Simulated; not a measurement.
# MgTe: crystal structure

MgTe, hexagonal, space group P6₃/mmc (No. 194), with a = 4.137 Å and c = 6.744 Å. This is the relaxed structure, by LDA.

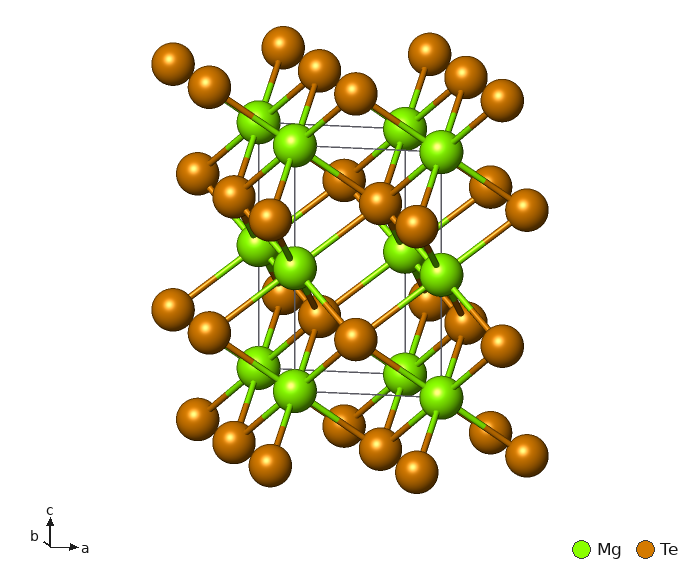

The frame is the conventional cell. Atoms beyond the cell are drawn where they complete the neighbours of those inside.

Around each Mg lie six Te, at the corners of a regular octahedron, 2.92 Å away. The MgTe₆ octahedra share faces, edges and corners with one another. Each Te is bound to six Mg. Taken together, the bonds run through the whole crystal in three dimensions.

With 2 formula units in a cell of 99.9 Å³ the density is 5.05 g/cm³. MgTe normally takes another structure (P6₃mc).

The run (cell relaxation, LDA, MgTe, 4 atoms, k-mesh 9×9×4, cutoff 420 eV) took 19 s on 2 threads of Arm Neoverse V1, shared host.
